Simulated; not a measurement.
# C on the O site in CaO: how the atoms around it move

C on the O site in CaO, a crystal with space group Fm3̄m: neutral, in a supercell of 54 atoms whose total spin moment was set to 2 μB. The atoms were relaxed with r²SCAN.

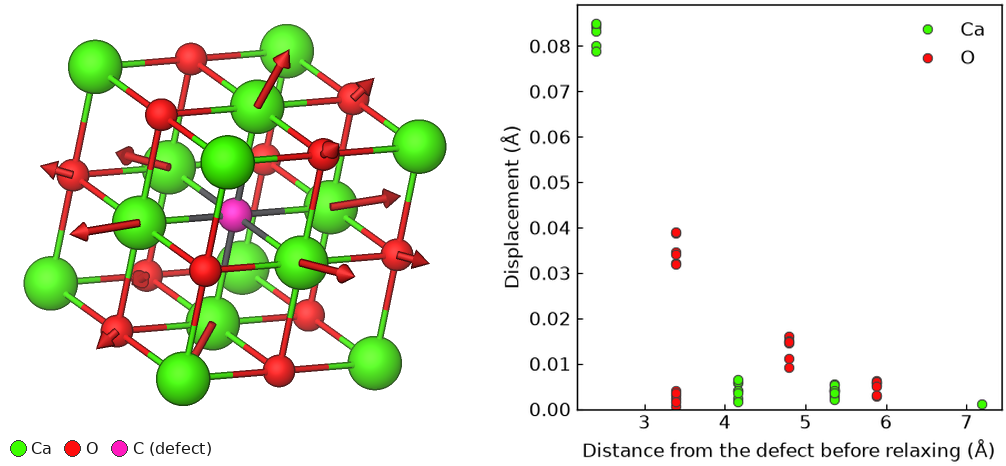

Left: the surroundings of the defect before relaxing, with arrows 18 times as long as the displacements. Right: how far each other atom moves.

The nearest neighbours of the C atom are six Ca. Their distance from it grows from 2.40 to 2.48 Å on average. The largest displacement of another atom is 0.08 Å; beyond 5.1 Å, half the shortest distance between a defect and its periodic image, no atom moves by more than 0.01 Å.

Measured cost: 3.9 min on 4 threads of Arm Neoverse V1, shared host (relaxation of atoms, r2SCAN, spin-polarised, Ca27CO26, 54 atoms, k-mesh 1×1×1, cutoff 500 eV).
